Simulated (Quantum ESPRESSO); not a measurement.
# The K absorption edge of K with and without a core hole

K in the cubic space group Im3̄m; a = 5.225 Å. The potassium K edge was computed with LDA in Quantum ESPRESSO's XSpectra, from dipole transitions into the empty bands. Each line is drawn as a Lorentzian of 0.4 eV half width that widens to 1.75 eV at 25 eV.

Both curves are for the same site and scaled to the same mean over the first 20 eV, so a change of the whole doesn't show. Each counts energy from its own Fermi level.

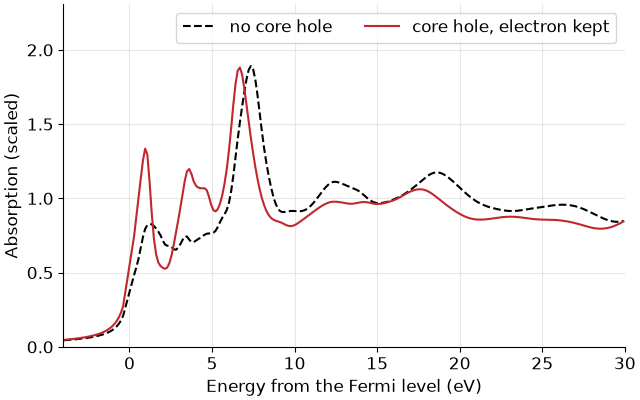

With the hole, the first 6 eV of the scaled curve hold 28 % more weight than without it. Point by point the curves differ by up to 31 % of the greatest height. A core hole attracts the excited electron and pulls the empty states of its atom down. A strong maximum moves from 7.4 to 6.7 eV. Only 7.4 Å part a hole from its images, so a larger cell could change the shape somewhat.

What the underlying runs cost (LDA, K, cutoff 46 Ry), all on 8 MPI ranks of Arm Neoverse V2, shared host:

| program | run | atoms | k-mesh | core hole | wall time |
| --- | --- | --- | --- | --- | --- |
| Quantum ESPRESSO's pw.x | SCF | 1 | 7×7×7 | – | 2.2 s |
| Quantum ESPRESSO's xspectra.x | absorption spectrum | 1 | 8×8×8 | – | 25 s |
| Quantum ESPRESSO's pw.x | SCF | 4 | 5×5×5 | XCH | 12 s |
| Quantum ESPRESSO's xspectra.x | absorption spectrum | 4 | 6×6×6 | XCH | 1.7 min |

Each time is that of one step. Some steps read the files of earlier runs, which need not all be listed here.

[This study's Quantum ESPRESSO runs used version 7.5.]
